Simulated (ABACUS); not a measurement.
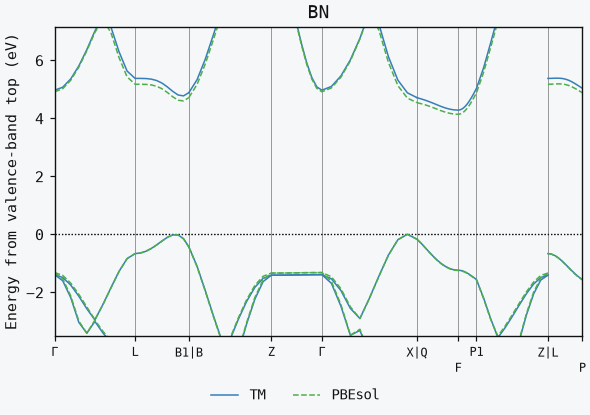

Band structures of BN, space group R3m, 2 atoms in the primitive cell (a = 2.502 Å, c = 10.119 Å (hexagonal axes)), by two methods on the same cell. Each is counted from its own valence-band top.

What changes from one method to the other?

TM gives a gap of 4.28 eV along the path and PBEsol gives a gap of 4.14 eV along the path. Over the top 3 filled bands the two differ by 0.04 eV on average.

Settings. TM: SG15 ONCV 1.2 PBE, no spin polarisation, no spin-orbit coupling, 1320 eV cutoff, Fermi-Dirac smearing of 0.05 eV (ABACUS 3.10.1). PBEsol: PseudoDojo NC SR 0.5 PBE stringent, no spin polarisation, no spin-orbit coupling, 1143 eV cutoff, Fermi-Dirac smearing of 0.05 eV (ABACUS).

In reduced coordinates of the cell that was run, L is (0.5, 0, 0), B1 is (0.5, 0.197, −0.197), B is (0.803, 0.5, 0.197), Z is (0.5, 0.5, 0.5), X is (0.349, 0, −0.349), Q is (0.651, 0.349, 0), F is (0.5, 0.5, 0), P1 is (0.651, 0.651, 0.197) and P is (0.803, 0.349, 0.349). The density is read from an earlier self-consistent run, whose mesh may be coarse. The potentials were made for another functional. The usual form of BN is layered hexagonal. LDA, GGA and most meta-GGA functionals understate gaps.

Of two timed runs behind this (inputs of 2 atoms), the shorter took 4 s of wall time and the longer 25 s, on 4 MPI ranks of Intel Xeon 6975P-C (Granite Rapids) or Intel Xeon Platinum 8488C (Sapphire Rapids). Launch command: `OMP_NUM_THREADS=1 mpirun -np 4 abacus > log`. The hosts were shared with other jobs.
